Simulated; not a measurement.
**C₃H₁₀BN: reading failed and doubtful runs**

3 inputs were typed for C₃H₁₀BN. Each is run as it stands; the log then has to tell whether the result can be used.

Program: an electronic-structure code, Gaussian basis. Level of theory: the settings change from run to run. These are calculated values, not measurements.

### 1 The geometry

The structure was relaxed beforehand with PBE0-D4 in a triple-zeta def2 set.

SMILES `BN(C)CC`, 15 atoms, charge 0, spin multiplicity 1.

Atoms are counted from 1 here; the program's logs count them from 0.

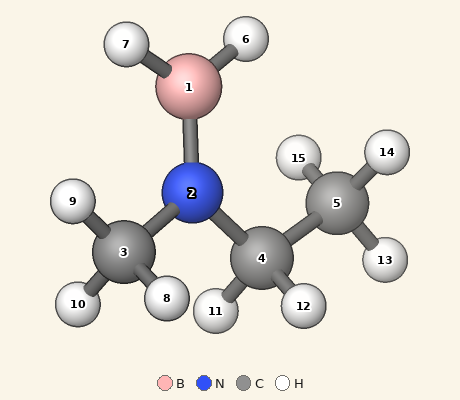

The structure; boron pink, nitrogen blue, carbon grey, hydrogen white; atoms are numbered from 1 in the order of the file.

### 2 Attempt 1

File in.yaml:

```yaml
crystal:
  periodic: [false, false, false]
  atoms:
    - {symbol: B, position_ang: [0.042819, -0.216513, 1.634720]}
    - {symbol: N, position_ang: [0.324847, -0.401819, 0.290684]}
    - {symbol: C, position_ang: [1.258705, -1.409044, -0.165291]}
    - {symbol: C, position_ang: [-0.241112, 0.342989, -0.823162]}
    - {symbol: C, position_ang: [-1.224090, 1.427390, -0.453113]}
    - {symbol: H, position_ang: [-0.730996, 0.619999, 1.989927]}
    - {symbol: H, position_ang: [0.599854, -0.920353, 2.428166]}
    - {symbol: H, position_ang: [2.086154, -0.951255, -0.719853]}
    - {symbol: H, position_ang: [1.664220, -1.950809, 0.686808]}
    - {symbol: H, position_ang: [0.766108, -2.122532, -0.836173]}
    - {symbol: H, position_ang: [-0.724615, -0.373738, -1.501138]}
    - {symbol: H, position_ang: [0.588299, 0.780823, -1.395365]}
    - {symbol: H, position_ang: [-1.575637, 1.914444, -1.365326]}
    - {symbol: H, position_ang: [-0.766427, 2.185544, 0.184337]}
    - {symbol: H, position_ang: [-2.090027, 1.024172, 0.074180]}
basis:
  gaussian: {orbitals: aug-cc-pVDZ, final_grid: {core_spheres: 20, valence_spheres: 16, degree: 47}, point_charges: [{charge: 2.00, position_ang: [4.661, -0.639, 0.457]}]}
hamiltonian: {xc: {name: B3LYP-D3}, dispersion: d3bjatm}
output: {forces: true}
```

Run with:

```sh
dft run in.yaml --threads 4 --pin off --events-out ev --progress --plain --max-ram 10444MiB
```

Log:

```text
Error: YAML parse error: error: line 21 column 19: hamiltonian.xc: no functional is named "B3LYP-D3"; the names, which are not case-sensitive, are SVWN5, SPW92, PBE, PBE0, PBEsol, revPBE, revPBE0, RPBE, rPW86-PBE, HSE06, wPBEh, LC-wPBE, HISS, HF, BLYP, B3LYP, B3LYP5, BHLYP, CAM-B3LYP, r2SCAN, r2SCANh, r2SCAN0, r2SCAN50, B97, wB97, wB97X, wB97X-V, B97M-V, wB97M-V, B2PLYP, B2GP-PLYP, PBE0-DH, PBE-QIDH
  --> <input>:21:19
   |
19 | basis:
20 |   gaussian: {orbitals: aug-cc-pVDZ, final_grid: {core_spheres: 20, valence_spheres:…
21 | hamiltonian: {xc: {name: B3LYP-D3}, dispersion: d3bjatm}
   |                   ^ hamiltonian.xc: no functional is named "B3LYP-D3"; the names, which are not case-sensitive, are SVWN5, SPW92, PBE, PBE0, PBEsol, revPBE, revPBE0, RPBE, rPW86-PBE, HSE06, wPBEh, LC-wPBE, HISS, HF, BLYP, B3LYP, B3LYP5, BHLYP, CAM-B3LYP, r2SCAN, r2SCANh, r2SCAN0, r2SCAN50, B97, wB97, wB97X, wB97X-V, B97M-V, wB97M-V, B2PLYP, B2GP-PLYP, PBE0-DH, PBE-QIDH
22 | output: {forces: true}
   |
```

Wall time 0.05 s (4 threads of Arm Neoverse V2, shared host).

**Diagnosis.** The program refused the input. The method's name isn't one that the program takes here. Fix: name a functional that the program knows, and remove the point charge.

### 3 Attempt 2

File in.yaml:

```yaml
crystal:
  periodic: [false, false, false]
  atoms:
    - {symbol: B, position_ang: [0.067616, -0.193252, 1.611767]}
    - {symbol: N, position_ang: [0.349651, -0.330872, 0.309748]}
    - {symbol: C, position_ang: [1.247574, -1.453135, -0.187334]}
    - {symbol: C, position_ang: [-0.204692, 0.366864, -0.837137]}
    - {symbol: C, position_ang: [-1.221693, 1.455115, -0.440046]}
    - {symbol: H, position_ang: [-0.753679, 0.575458, 1.941927]}
    - {symbol: H, position_ang: [0.663502, -0.877597, 2.460104]}
    - {symbol: H, position_ang: [2.025697, -0.948175, -0.739271]}
    - {symbol: H, position_ang: [1.679634, -1.996562, 0.667659]}
    - {symbol: H, position_ang: [0.752977, -2.129076, -0.846077]}
    - {symbol: H, position_ang: [-0.706995, -0.465563, -1.499904]}
    - {symbol: H, position_ang: [0.537312, 0.787345, -1.437369]}
    - {symbol: H, position_ang: [-1.604888, 1.899366, -1.347337]}
    - {symbol: H, position_ang: [-0.744873, 2.182211, 0.224428]}
    - {symbol: H, position_ang: [-2.069878, 1.039964, 0.080810]}
basis:
  gaussian: {orbitals: cc-pVDZ}
total_charge: 3
magnetization: {spin_polarized: true, initial_magnetization: 1}
hamiltonian: {xc: {name: PBE-QIDH}}
accuracy: high
```

Same command.

Log, shortened:

```text
Functional definition: PBE-QIDH
  name "PBE-QIDH"
  cite "Brémond, Sancho-García, Pérez-Jiménez & Adamo, J. Chem. Phys. 141, 031101 (2014) doi:10.1063/1.4890314"
  cite "Perdew, Burke & Ernzerhof, Phys. Rev. Lett. 77, 3865 (1996) doi:10.1103/PhysRevLett.77.3865"
[...]
3037 factors; integrals over basis functions are off by at most 3.3e-9 eV
[...]
mean field -5376.11055484 eV, -197.5684188319 hartree, gradient 5.2e-8 eV, S^2 1.763701; 10 other end points of the search recorded, 0 dependent functions left out
5 core orbitals not correlated: weight in the atoms' cores, before any rotation towards them, 1.000 or more for the frozen orbitals, at most 0.000 for the correlated occupied ones
reference -5376.11055597 eV, -197.5684188731 hartree; 14, 13 occupied and 101, 102 virtual orbitals, 3037 factors
second order -18.94650701 eV of doubles, -0.00000000 eV of singles
Total energy: -5382.42605830 eV, -197.8005093032 hartree
```

Wall time 43 s (4 threads of Arm Neoverse V2, shared host); peak memory 0.82 GiB.

What is wrong: The run converged, but a converged run isn't a right one. The charge is far from anything that the molecule holds. The typed spin has to follow the charge. Its coordinates are also moved off the relaxed structure (shortest distance 1.04 Å, against 1.09 Å), and have to be restored too. It asks for charge +3; the species has 0. Its energy belongs to another ion. Cure: type the charge that the molecule really has.

### 4 Attempt 3

File in.yaml:

```yaml
crystal:
  periodic: [false, false, false]
  atoms:
    - {symbol: B, position_ang: [0.053524, -0.270641, 2.043400]}
    - {symbol: N, position_ang: [0.406058, -0.502273, 0.363355]}
    - {symbol: C, position_ang: [1.573381, -1.761305, -0.206614]}
    - {symbol: C, position_ang: [-0.301390, 0.428736, -1.028952]}
    - {symbol: C, position_ang: [-1.530113, 1.784238, -0.566392]}
    - {symbol: H, position_ang: [-0.913745, 0.774998, 2.487409]}
    - {symbol: H, position_ang: [0.749817, -1.150441, 3.035208]}
    - {symbol: H, position_ang: [2.607693, -1.189068, -0.899816]}
    - {symbol: H, position_ang: [2.080275, -2.438511, 0.858510]}
    - {symbol: H, position_ang: [0.957635, -2.653164, -1.045216]}
    - {symbol: H, position_ang: [-0.905768, -0.467172, -1.876423]}
    - {symbol: H, position_ang: [0.735373, 0.976028, -1.744206]}
    - {symbol: H, position_ang: [-1.969547, 2.393055, -1.706658]}
    - {symbol: H, position_ang: [-0.958034, 2.731930, 0.230421]}
    - {symbol: H, position_ang: [-2.612534, 1.280216, 0.092725]}
basis:
  gaussian: {orbitals: def2-mTZVP, final_grid: {core_spheres: 1, valence_spheres: 1, degree: 3}}
hamiltonian: {xc: {name: PBE}}
output: {forces: true}
```

The command is unchanged.

Log, shortened:

```text
Functional definition: PBE
  name "PBE"
  cite "Perdew, Burke & Ernzerhof, Phys. Rev. Lett. 77, 3865 (1996) doi:10.1103/PhysRevLett.77.3865"
  parent pbe
[...]
1304 factors; their error is unknown
[...]
a density is far from that of the atoms, so the factors are made again for it
1354 factors; integrals over basis functions are off by at most 6.6e-4 eV
mean field -5393.92425993 eV, -198.2230604194 hartree, gradient 3.4e-5 eV, S^2 0.000000; 0 other end points of the search recorded, 0 dependent functions left out
[...]
reference -5393.92482242 eV, -198.2230810906 hartree; 20, 20 occupied and 105, 105 virtual orbitals, 1354 factors
Total energy: -5393.92482242 eV, -198.2230810906 hartree
Atom 0 at     0.053524    -0.270641     2.043400 Å, force    -6.161709   -12.857845   -24.566721 eV/Å
Atom 1 at     0.406058    -0.502273     0.363355 Å, force    20.968975    19.174929     4.521766 eV/Å
[...]
Atom 5 at    -0.913745     0.774998     2.487409 Å, force     0.569783     0.515220     0.366598 eV/Å
Atom 6 at     0.749817    -1.150441     3.035208 Å, force     0.519519     0.653858     0.215481 eV/Å
Atom 7 at     2.607693    -1.189068    -0.899816 Å, force    -1.077590     0.127016     0.864690 eV/Å
Atom 8 at     2.080275    -2.438511     0.858510 Å, force    -0.435205    -1.765339     0.255420 eV/Å
Atom 9 at     0.957635    -2.653164    -1.045216 Å, force    -0.734625     0.269743     3.660874 eV/Å
Atom 10 at    -0.905768    -0.467172    -1.876423 Å, force    -0.890603     1.311152     3.630242 eV/Å
Atom 11 at     0.735373     0.976028    -1.744206 Å, force    -1.056231    -0.948238     1.182980 eV/Å
Atom 12 at    -1.969547     2.393055    -1.706658 Å, force    -0.834457    -0.069102     0.672161 eV/Å
Atom 13 at    -0.958034     2.731930     0.230421 Å, force     0.185136    -0.505595    -2.247237 eV/Å
Atom 14 at    -2.612534     1.280216     0.092725 Å, force     0.824642     0.159050    -1.764728 eV/Å
Dipole moment:     0.670233     0.914509    -0.218218 e Å
```

Wall time 2 s (4 threads of Arm Neoverse V2, shared host).

Diagnosis: It ended without an error, which proves nothing about the input. The integration grid is far too coarse. Its coordinates are also moved off the relaxed structure (shortest distance 1.36 Å, against 1.09 Å), and have to be restored too. Its energy carries the error of the grid. To mend it, drop final_grid and take the default grid.

### 5 Summary

```tsv
attempt	level	ended	cause	time
1	B3LYP-D3/aug-cc-pVDZ	refused	the method's name isn't one that the program takes here	0.05 s
2	PBE-QIDH/cc-pVDZ	converged	the charge is far from anything that the molecule holds	43 s
3	PBE/def2-mTZVP	converged	the integration grid is far too coarse	2 s
```

1 refused, 2 converged. A refusal costs next to no computing time. The dangerous case is the input that converges on a wrong geometry, charge, spin, basis or grid: often only a look at the input shows it.
